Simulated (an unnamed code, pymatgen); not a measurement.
## LuPO4: relaxed cells against the measured structure

The experiment: a structure determination of LuPO4 (doi:10.2138/am.2009.2899, 2009; from the Crystallography Open Database) gives coordinates of symmetry I4_1/amd and, in the standard setting, a = 6.7895 Å, c = 5.9560 Å, at 298.15 K. Of 2 other database entries left by a screen for date, conditions and known doubts (one for each paper, copies merged, outliers from papers on other subjects dropped), 2 agree within 0.3 % on the edges; their volumes differ by -0.3 to +0.1 %. The database also has entries of this formula in I4_1/a, which weren't examined. The calculations give a static lattice, without the thermal and zero-point expansion that the measured cell holds, so a cell somewhat smaller than measured can be the better one. How near does each level of theory come, and at what cost?

Method: plane-wave DFT, scalar-relativistic, without spin-orbit coupling; levels PBEsol, r2SCAN, LDA, r2SCAN+rVV10 and r2SCAN-D4, program as each step says, in the unnamed code.

## Step 1: Set-up

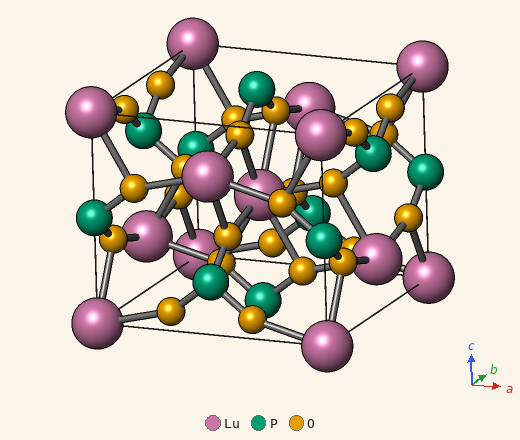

The cell as given, slightly off an axis (lutetium pink, phosphorus teal, oxygen orange). This picture shows the conventional cell, with its axes. Some periodic images of atoms are drawn too.

Coordinates:

```cif
data_structure
_symmetry_space_group_name_H-M 'P 1'
_symmetry_Int_Tables_number 1
_cell_length_a 5.6495
_cell_length_b 5.6495
_cell_length_c 5.6495
_cell_angle_alpha 106.133
_cell_angle_beta 106.133
_cell_angle_gamma 116.377
_cell_volume 137.28
loop_
_atom_site_label
_atom_site_type_symbol
_atom_site_fract_x
_atom_site_fract_y
_atom_site_fract_z
_atom_site_occupancy
Lu1 Lu 0.75000 0.25000 0.50000 1
Lu2 Lu 0.00000 0.00000 0.00000 1
P3 P 0.50000 0.50000 0.00000 1
P4 P 0.25000 0.75000 0.50000 1
O5 O 0.51900 0.34130 0.17770 1
O6 O 0.09130 0.41360 0.32230 1
O7 O 0.16360 0.34130 0.82230 1
O8 O 0.09130 0.76900 0.67770 1
O9 O 0.23100 0.90870 0.32230 1
O10 O 0.65870 0.48100 0.82230 1
O11 O 0.58640 0.90870 0.67770 1
O12 O 0.65870 0.83640 0.17770 1
```

## Step 2: PBEsol, the base run

PBEsol is the base level; it sets the cell against which the other runs are read. The cutoff is 420 eV.

Input file input.yaml:

```yaml
crystal:
  lattice:
    - [-3.39475, 3.39475, 2.978]
    - [3.39475, -3.39475, 2.978]
    - [3.39475, 3.39475, -2.978]
  atoms:
    - { symbol: Lu, position: [0.75, 0.25, 0.5] }
    - { symbol: Lu, position: [0.0, 0.0, 0.0] }
    - { symbol: P, position: [0.5, 0.5, 0.0] }
    - { symbol: P, position: [0.25, 0.75, 0.5] }
    - { symbol: O, position: [0.519, 0.3413, 0.1777] }
    - { symbol: O, position: [0.0913, 0.4136, 0.3223] }
    - { symbol: O, position: [0.1636, 0.3413, 0.8223] }
    - { symbol: O, position: [0.0913, 0.769, 0.6777] }
    - { symbol: O, position: [0.231, 0.9087, 0.3223] }
    - { symbol: O, position: [0.6587, 0.481, 0.8223] }
    - { symbol: O, position: [0.5864, 0.9087, 0.6777] }
    - { symbol: O, position: [0.6587, 0.8364, 0.1777] }
kpoints:
  mp_grid: { grid: [6, 6, 6] }
scf:
  occupations: { method: fermi_dirac, width: 0.05 }
hamiltonian:
  xc: pbesol
  pseudopotentials: { kind: paw, paw: { folder: soft_1 }, xc_functional: pbe }
relax:
  f_tol: 0.01
  max_steps: 60
  cell: { stress_tol: 0.02 }
output:
  forces: true
  stress: true
  write_density: true
  write_potential: true
  elf: true
  volumetric_format: npy
```

Started as:

```console
$ dft run input.yaml --threads 4 --pin off --max-ram 8192MiB --backend cpu --events-out ev --progress --plain --runs-dir out
```

Numbers of over 12 decimals in the logs are rounded to 6 here.

Output:

```text
Engine: dft, x86_64-unknown-linux-gnu
Pseudopotentials: kind: paw
Pseudopotential: Lu, paw, valence charge 25, recommended cutoff 420 eV (normal), soft_1/Lu.paw
Pseudopotential: P, paw, valence charge 5, recommended cutoff 420 eV (normal), soft_1/P.paw
Pseudopotential: O, paw, valence charge 6, recommended cutoff 420 eV (normal), soft_1/O.paw
Functional definition: PBEsol
  exchange = pbesol_x
  correlation = pbesol_c
Crystal: 12 atoms, lattice volume = 137.278 Å³
Basis set: ecut = 420 eV, 2709 PW (Γ), exchange–correlation on 80×80×80 points (8 copies of the dense FFT grid, shifted against one another)
Bands: 66, of which v1, the nominal top of the filled ones, is band 54 counted from 1 (53 counted from 0)
Symmetry: 16 space group operations
Space group: I41/amd (ITA 141), of the structure as read, at distance tolerance 5.2e-5 Å
k-points: 30 of 216
Non-local potential: Lu, projectors of the file, l = 0: 3, l = 1: 2, l = 2: 2, l = 3: 3
Non-local potential: P, projectors of the file, l = 0: 2, l = 1: 2, l = 2: 1
Non-local potential: O, projectors of the file, l = 0: 2, l = 1: 2, l = 2: 1
PAW form: soft (Blöchl's): semilocal exchange-correlation on the pseudo side does not see the compensation charge
PAW frozen core: Lu, regenerated for the run's functional, and the local potential with it (the file was generated under x = pbe(κ = 0.804, μ = 0.219515), c = pbe(β = 0.066725))
PAW frozen core: P, regenerated for the run's functional, and the local potential with it (the file was generated under x = pbe(κ = 0.804, μ = 0.219515), c = pbe(β = 0.066725))
PAW frozen core: O, regenerated for the run's functional, and the local potential with it (the file was generated under x = pbe(κ = 0.804, μ = 0.219515), c = pbe(β = 0.066725))
PAW one-centre angular grid: Lu, 590 points (default); XC on 64 Gauss nodes
PAW one-centre angular grid: P, 110 points (default); XC on 64 Gauss nodes
PAW one-centre angular grid: O, 110 points (default); XC on 64 Gauss nodes
Initial density: superposition of atomic densities (chi_scale 0.1, normalization cell, long waves kept (reshape's long-wave potential 0.03 eV rms))
Initial wavefunctions: pseudopotential atomic-orbital guess
Functional: x = pbesol(κ = 0.804, μ = 0.123457), c = pbesol(β = 0.046)
SCF iter   1: F=—  HF=-35218.809376 eV  |F-HF|=—  |Δ(HF+E_count)|=         —  Δρ=1.20e-1  dr2=3.43e1  ethr=3.10e-3  ⟨swp⟩=7.9  Hψ=9809  notcnv=0  defer=7
preconditioner: auto → Resta (q_TF=auto, 2.621 Å⁻¹)  ε∞=4.8  [insulator: Δε(μ)=3.721 eV  Ē_g=16.478 eV  σ=0.050 eV  W_gap=1.00  n_scr=46 (ndim 8)  ℏωp=32.3 eV  f_vac=0.000  D(μ)=0.00/eV (n_scr^D=0)  ε∞_Penn≈4.8]
SCF iter   2: F=—  HF=-35210.187450 eV  |F-HF|=—  |Δ(HF+E_count)|=    8.62e0  Δρ=4.97e-2  dr2=5.69e0  ethr=3.10e-3  ⟨swp⟩=4.9  Hψ=5536  notcnv=0  defer=135
SCF iter   3: F=—  HF=-35208.644583 eV  |F-HF|=—  |Δ(HF+E_count)|=    1.54e0  Δρ=3.27e-2  dr2=1.77e0  ethr=3.10e-3  ⟨swp⟩=3.6  Hψ=5256  notcnv=0  defer=127
SCF iter   4: F=—  HF=-35207.300070 eV  |F-HF|=—  |Δ(HF+E_count)|=    1.34e0  Δρ=1.28e-2  dr2=2.05e-1  ethr=1.64e-3  ⟨swp⟩=4.5  Hψ=5123  notcnv=0  defer=132
SCF iter   5: F=—  HF=-35207.417227 eV  |F-HF|=—  |Δ(HF+E_count)|=   1.17e-1  Δρ=9.39e-3  dr2=9.83e-2  ethr=1.90e-4  ⟨swp⟩=5.1  Hψ=4817  notcnv=0  defer=121
SCF iter   6: F=—  HF=-35207.388778 eV  |F-HF|=—  |Δ(HF+E_count)|=   2.84e-2  Δρ=1.81e-3  dr2=4.84e-3  ethr=9.10e-5  ⟨swp⟩=2.3  Hψ=3768  notcnv=0  defer=121
SCF iter   7: F=—  HF=-35207.389896 eV  |F-HF|=—  |Δ(HF+E_count)|=   1.12e-3  Δρ=7.38e-4  dr2=7.33e-4  ethr=4.48e-6  ⟨swp⟩=2.6  Hψ=3830  notcnv=0  defer=121
SCF iter   8: F=—  HF=-35207.390869 eV  |F-HF|=—  |Δ(HF+E_count)|=   9.73e-4  Δρ=2.74e-4  dr2=9.84e-5  ethr=6.78e-7  ⟨swp⟩=2.4  Hψ=3487  notcnv=0  defer=121
SCF iter   9: F=—  HF=-35207.390867 eV  |F-HF|=—  |Δ(HF+E_count)|=   1.73e-6  Δρ=4.51e-5  dr2=3.35e-6  ethr=9.11e-8  ⟨swp⟩=2.9  Hψ=3660  notcnv=0  defer=121
SCF iter  10: F=—  HF=-35207.390853 eV  |F-HF|=—  |Δ(HF+E_count)|=   1.39e-5  Δρ=1.03e-5  dr2=1.74e-7  ethr=3.10e-9  ⟨swp⟩=3.0  Hψ=4428  notcnv=0  defer=121
SCF iter  11: F=-35207.390853 eV  HF=-35207.390853 eV  |F-HF|=7.31e-9  |Δ(HF+E_count)|=   1.62e-7  Δρ=3.04e-6  dr2=1.32e-8  ethr=9.26e-11  ⟨swp⟩=10.5  Hψ=16272  notcnv=0
SCF 1 converged in 11 iterations: F = -35207.390853 eV  dr2 = 1.32e-8
  greatest PAW one-centre occupation: 0.998 electrons in one spin orbital (limit 2), on the Lu atom at site 1 (counted from 0), in its partial waves of l = 0
relax step   1: F+E_penalty+E_count = -35207.39085317 eV  Δ(F+E_penalty+E_count) = +0.000e0 eV  max|allowed force component| = 7.284e-1 eV/Å  Δτ_max = 0.0000 Å  P = +1.534 GPa  Ω = 137.278 Å³  (11 SCF iters, dr2 threshold 1.00e-7 eV, accepted)
[... from here on, the SCF cycles and remarks between the steps are left out ...]
relax step   2: F+E_penalty+E_count = -35207.44601336 eV  Δ(F+E_penalty+E_count) = -5.516e-2 eV  max|allowed force component| = 3.190e-1 eV/Å  Δτ_max = 0.0169 Å  P = +2.650 GPa  Ω = 135.452 Å³  energy of the carried Pulay correction = +5.240e-3 eV  (7 SCF iters, dr2 threshold 1.20e-6 eV, accepted)
relax step   3: F+E_penalty+E_count = -35207.46511434 eV  Δ(F+E_penalty+E_count) = -1.910e-2 eV  max|allowed force component| = 1.174e-1 eV/Å  Δτ_max = 0.0060 Å  P = +0.591 GPa  Ω = 136.531 Å³  energy of the carried Pulay correction = +2.135e-3 eV  (6 SCF iters, dr2 threshold 1.20e-6 eV, accepted)
relax step   4: F+E_penalty+E_count = -35207.46998086 eV  Δ(F+E_penalty+E_count) = -4.867e-3 eV  max|allowed force component| = 6.473e-2 eV/Å  Δτ_max = 0.0087 Å  P = +0.559 GPa  Ω = 136.809 Å³  energy of the carried Pulay correction = +1.340e-3 eV  (5 SCF iters, dr2 threshold 1.20e-6 eV, accepted)
relax step   5: F+E_penalty+E_count = -35207.47057822 eV  Δ(F+E_penalty+E_count) = -5.974e-4 eV  max|allowed force component| = 4.946e-3 eV/Å  Δτ_max = 0.0018 Å  P = +0.022 GPa  Ω = 137.062 Å³  energy of the carried Pulay correction = +6.146e-4 eV  (5 SCF iters, dr2 threshold 1.20e-6 eV, accepted)
relax step   6: F+E_penalty+E_count = -35207.47058926 eV  Δ(F+E_penalty+E_count) = -1.105e-5 eV  max|allowed force component| = 1.491e-4 eV/Å  Δτ_max = 0.0001 Å  P = -0.002 GPa  Ω = 137.061 Å³  energy of the carried Pulay correction = +6.188e-4 eV  (5 SCF iters, dr2 threshold 8.78e-9 eV, accepted)
relax step   7: F+E_penalty+E_count = -35207.47003667 eV  Δ(F+E_penalty+E_count) = +5.526e-4 eV  max|allowed force component| = 1.112e-4 eV/Å  Δτ_max = 0.0000 Å  P = -0.002 GPa  Ω = 137.061 Å³  stress off target by 2.94e-2 GPa  SCF on the basis re-selected at this cell (its energy is not comparable with the rows above)  (7 SCF iters)
relax step   8: F+E_penalty+E_count = -35207.47002769 eV  Δ(F+E_penalty+E_count) = +8.988e-6 eV  max|allowed force component| = 2.354e-5 eV/Å  Δτ_max = 0.0001 Å  P = +0.001 GPa  Ω = 137.064 Å³  energy of the carried Pulay correction = -1.115e-5 eV  (5 SCF iters, dr2 threshold 2.17e-9 eV, accepted)
relax step   9: F+E_penalty+E_count = -35207.47002310 eV  Δ(F+E_penalty+E_count) = +4.583e-6 eV  max|allowed force component| = 1.389e-5 eV/Å  Δτ_max = 0.0000 Å  P = +0.001 GPa  Ω = 137.064 Å³  stress off target by 1.18e-3 GPa  SCF on the basis re-selected at this cell (its energy is not comparable with the rows above)  (5 SCF iters)
basis re-selected at this cell: Δ(F+E_penalty+E_count) = +4.583e-6 eV, ΔP = +0.000 GPa vs the last step (what re-selecting the basis moved, of the pressure what is left beyond the Pulay correction that the steps carried, after the strain that the cell walked since its last selection, with what the two solves' SCF thresholds leave and, on support functions, any second-order correction that the steps lacked; it is no m [...]
SCF converged after 5 iterations
Free energy (F): -35207.470023 eV
Harris-Foulkes:  -35207.470023 eV  (|F-HF|=7.28e-12)
Internal energy: -35207.470023 eV  (E = F + TS)
E sigma→0 (E₀):  -35207.470023 eV
Fermi energy:    11.443537 eV
--- Per-component energies (eV) ---
  E_band       = -81.224811
  E_kinetic    = 2358.542160
  E_local      = -17811.431812  (includes V_loc(G=0)·N_el)
  E_nonlocal   = 1853.868973
  E_hartree    = 7348.812321
  E_xc         = -1132.154324
  E_vxc        = -1364.616766  (∫ρ·V_xc dr)
  E_paw        = -16946.910685  (= ΣΔE_a)
  E_vpaw       = 184.781738  (= ΣTr[D̂ρ^β])
  E_aug_tail   = 0.006279  (compensation charges beyond the density's cutoff)
  E_ewald      = -10880.961199
  E_core_change = 2.758265  (= ΣΔE_core)
  E_smearing   = -0.000000  (= −TS)
  E_closure    = 0.000000  (closes the sum)
  Σ components = -35207.470023   (vs F -35207.470023, Δ=0.00e0)
--- Forces (eV/Å), atoms counted from 1 ---
  atom   1  Lu    -0.00000000     0.00000000     0.00000000
  atom   2  Lu    -0.00000000     0.00000000     0.00000000
  atom   3  P      0.00000000    -0.00000000     0.00000000
  atom   4  P     -0.00000000    -0.00000000     0.00000000
  atom   5  O      0.00000000    -0.00001389     0.00000218
  atom   6  O      0.00001389     0.00000000     0.00000218
  atom   7  O     -0.00000000     0.00001389     0.00000218
  atom   8  O     -0.00001389     0.00000000     0.00000218
  atom   9  O     -0.00000000     0.00001389    -0.00000218
  atom  10  O      0.00001389     0.00000000    -0.00000218
  atom  11  O      0.00000000    -0.00001389    -0.00000218
  atom  12  O     -0.00001389     0.00000000    -0.00000218
  max |Σ_I F_I| component: 8.57e-18 eV/Å
--- Stress (GPa, compression-positive) ---
        0.001181       0.000000      -0.000000
        0.000000       0.001181       0.000000
       -0.000000      -0.000000       0.000113
  P = ⅓ Tr σ = 0.0008 GPa (0.008 kbar)
--- Band table (eV; the first three rows and the last of 30) ---
  k-point 0: bands = [... 50 lower, 7.9704, 7.9822, 7.9822, 8.3937, 14.3651, 15.2700, 16.0839, 16.0839, ... 8 higher]
  k-point 1: bands = [... 50 lower, 7.9649, 7.9946, 8.0019, 8.3125, 14.7362, 15.0208, 15.8651, 16.0176, ... 8 higher]
  k-point 2: bands = [... 50 lower, 7.9114, 7.9675, 8.0196, 8.1385, 14.8053, 15.2274, 15.7185, 16.0028, ... 8 higher]
  k-point 29: bands = [... 50 lower, 7.5475, 7.5475, 7.8810, 7.8810, 15.8859, 15.8859, 16.0103, 16.0103, ... 8 higher]
--- Relaxed structure (7 steps of the walk, 7 accepted, 2 SCFs on fresh bases) ---
  F+E_penalty+E_count = -35207.47002310 eV   max|allowed force component| = 1.389e-5 eV/Å   (the final SCF, on the basis selected at the relaxed cell)
  cell:  # Å, volume = 137.0639 Å³
    - [-3.396798, 3.396798, 2.969775]
    - [3.396798, -3.396798, 2.969775]
    - [3.396798, 3.396798, -2.969775]
  atoms:
    - { symbol: Lu, position: [0.75, 0.250000, 0.5] }
    - { symbol: Lu, position: [0, 0, 0] }
    - { symbol: P, position: [0.500000, 0.500000, 0] }
    - { symbol: P, position: [0.250000, 0.75, 0.5] }
    - { symbol: O, position: [0.513503, 0.336262, 0.177241] }
    - { symbol: O, position: [0.086262, 0.409021, 0.322759] }
    - { symbol: O, position: [0.159021, 0.336262, 0.822759] }
    - { symbol: O, position: [0.086262, 0.763503, 0.677241] }
    - { symbol: O, position: [0.236497, 0.913738, 0.322759] }
    - { symbol: O, position: [0.663738, 0.486497, 0.822759] }
    - { symbol: O, position: [0.590979, 0.913738, 0.677241] }
    - { symbol: O, position: [0.663738, 0.840979, 0.177241] }
```

The job ended after 31 s (4 threads of Intel Xeon Platinum 8488C (Sapphire Rapids), shared host; peak memory 0.73 GiB; 1.9 min of CPU time).

The PAW files were generated with PBE; the program regenerates their frozen core and local potential for this functional.

Relaxation path:

| step | energy less that of the first step (eV) | largest force component (eV/Å) | pressure (GPa) | volume (Å³) |
| --- | --- | --- | --- | --- |
| 1 | 0.0000 | 0.7284 | 1.53 | 137.28 |
| 2 | -0.0552 | 0.3190 | 2.65 | 135.45 |
| 3 | -0.0743 | 0.1174 | 0.59 | 136.53 |
| 4 | -0.0791 | 0.0647 | 0.56 | 136.81 |
| 5 | -0.0797 | 0.0049 | 0.02 | 137.06 |
| 6 | -0.0797 | 0.0001 | 0.00 | 137.06 |
| 7* | -0.0792 | 0.0001 | 0.00 | 137.06 |
| 8 | -0.0792 | 0.0000 | 0.00 | 137.06 |
| 9* | -0.0792 | 0.0000 | 0.00 | 137.06 |

Relaxation steps marked * repeat the geometry before them on a plane-wave basis chosen anew for their cell, so energy and pressure can jump there.

Forces are held to the 16 operations that the run works with; a distortion that breaks them can't arise in this run.

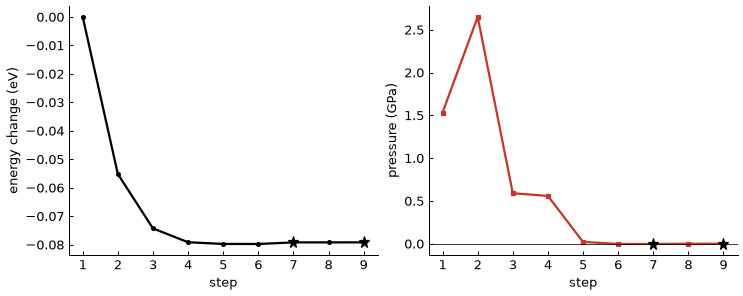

Energy and pressure along the relaxation. Stars mark steps on a basis chosen anew.

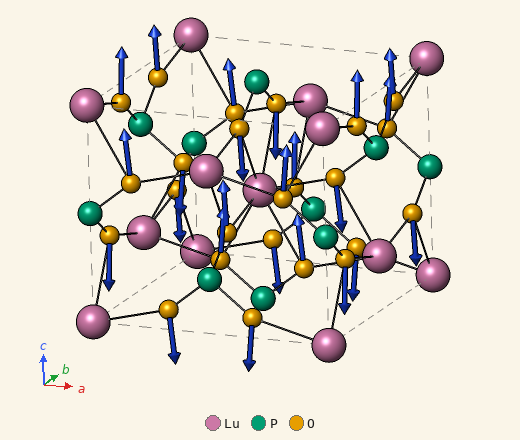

Displacements in the relaxation, exaggerated, measured against the changing cell; the longest in the cell stands for 0.03 Å. Some periodic images of atoms are drawn too.

| conventional cell, symmetrised | before | after | change |
| --- | --- | --- | --- |
| a (Å) | 6.790 | 6.794 | +0.1 % |
| b (Å) | 6.790 | 6.794 | +0.1 % |
| c (Å) | 5.956 | 5.940 | -0.3 % |
| volume (Å³/atom) | 11.44 | 11.42 | -0.2 % |

The atoms that moved most (Å, as changes of fractional coordinates times the final cell):

| atom | dx | dy | dz | length |
| --- | --- | --- | --- | --- |
| O7 | 0.000 | 0.003 | -0.030 | 0.030 |
| O6 | 0.003 | 0.000 | -0.030 | 0.030 |
| O8 | -0.003 | 0.000 | -0.030 | 0.030 |
| O10 | 0.003 | 0.000 | 0.030 | 0.030 |
| O5 | 0.000 | -0.003 | -0.030 | 0.030 |
| O9 | 0.000 | 0.003 | 0.030 | 0.030 |
| O11 | 0.000 | -0.003 | 0.030 | 0.030 |
| O12 | -0.003 | 0.000 | 0.030 | 0.030 |

Final coordinates:

```
Lu P O
1.0
    -3.39680    3.39680    2.96977
     3.39680   -3.39680    2.96977
     3.39680    3.39680   -2.96977
Lu P O
2 2 8
Direct
  0.75000 0.25000 0.50000
  0.00000 0.00000 0.00000
  0.50000 0.50000 0.00000
  0.25000 0.75000 0.50000
  0.51350 0.33626 0.17724
  0.08626 0.40902 0.32276
  0.15902 0.33626 0.82276
  0.08626 0.76350 0.67724
  0.23650 0.91374 0.32276
  0.66374 0.48650 0.82276
  0.59098 0.91374 0.67724
  0.66374 0.84098 0.17724
```

Conventional cell: a = 6.7936 Å (+0.06 %), c = 5.9395 Å (-0.28 %); volume 11.422 Å³ an atom.

PBEsol: volume error -0.2 %.

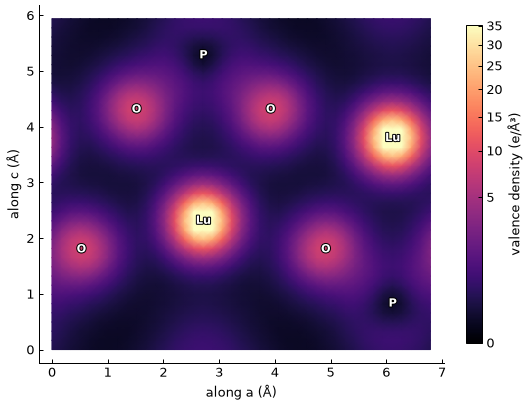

Valence density in the ac plane of the conventional cell at fractional y = 0.000, with atoms of Lu and P and O within 0.2 Å of it. It is the smooth field of the valence electrons, not physical close to the nuclei. The map starts off the cell's origin, so that atoms lie inside it. The colour scale is stretched toward low values.

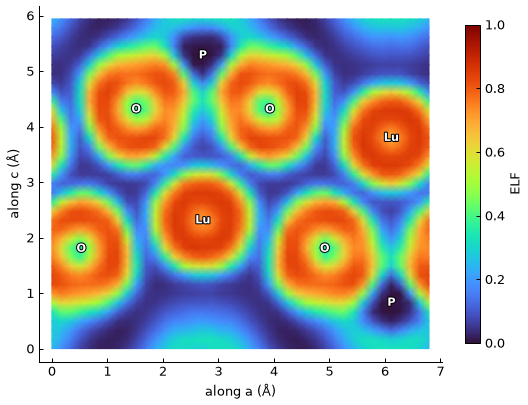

ELF in the ac plane of the conventional cell at fractional y = 0.000, with atoms of Lu and P and O within 0.2 Å of it. It is the smooth field of the valence electrons, not physical close to the nuclei. The map starts off the cell's origin, so that atoms lie inside it.

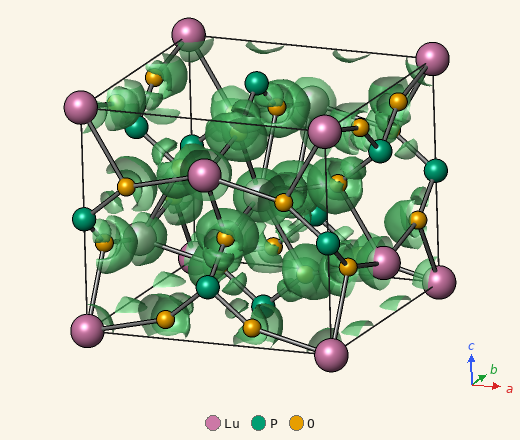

Surface of ELF = 0.78.

## Step 3: r2SCAN

One rung up, r2SCAN tells covalent, metallic and weak bonds apart. The cutoff is 500 eV.

input.yaml: that of step 2 with these lines changed.

```diff
@@ -23,4 +23,4 @@
 hamiltonian:
-  xc: pbesol
-  pseudopotentials: { kind: paw, paw: { folder: soft_1 }, xc_functional: pbe }
+  xc: r2scan
+  pseudopotentials: { kind: paw, paw: { folder: soft_1 } }
 relax:
@@ -32,5 +32 @@
   stress: true
-  write_density: true
-  write_potential: true
-  elf: true
-  volumetric_format: npy
```

Output:

```text
[...]
Crystal: 12 atoms, lattice volume = 137.278 Å³
Basis set: ecut = 500 eV, 3531 PW (Γ), exchange–correlation on 180×180×180 points (64 copies of the dense FFT grid, shifted against one another)
Bands: 66, of which v1, the nominal top of the filled ones, is band 54 counted from 1 (53 counted from 0)
Symmetry: 16 space group operations
[...]
k-points: 30 of 216
[...]
- { symbol: O, position: [0.514606, 0.337990, 0.176616] }
    - { symbol: O, position: [0.087990, 0.411374, 0.323384] }
    - { symbol: O, position: [0.161374, 0.337990, 0.823384] }
    - { symbol: O, position: [0.087990, 0.764606, 0.676616] }
    - { symbol: O, position: [0.235394, 0.912010, 0.323384] }
    - { symbol: O, position: [0.662010, 0.485394, 0.823384] }
    - { symbol: O, position: [0.588626, 0.912010, 0.676616] }
    - { symbol: O, position: [0.662010, 0.838626, 0.176616] }
[key lines of the parts left out:]
SCF converged after 5 iterations
Free energy (F): -35573.925841 eV
Fermi energy:    11.523343 eV
P = ⅓ Tr σ = -0.0046 GPa (-0.046 kbar)
```

Elapsed: 34 s, on 4 threads; peak memory 1.1 GiB; 2.1 min of CPU time.

The PAW files were generated with PBE; the program regenerates their frozen core for this functional.

Conventional cell: a = 6.7967 Å (+0.11 %), c = 5.9542 Å (-0.03 %); volume 11.461 Å³ an atom.

r2SCAN: volume error +0.2 %, against -0.2 % for PBEsol; the edges move by 0.25 % at most.

(Part 1 of 2 ends here.)

[Logs are printed without paths, hosts, clocks, repeated set-up lines and the standing remarks that a program may print on its own settings, such as how far it seeks lower states.]

[Hosts, paths, dates, database ids (printed as entryN), source tags and the programs' standing remarks are cut or masked in the printed files.]

[Quantum ESPRESSO's closing line is left out.]
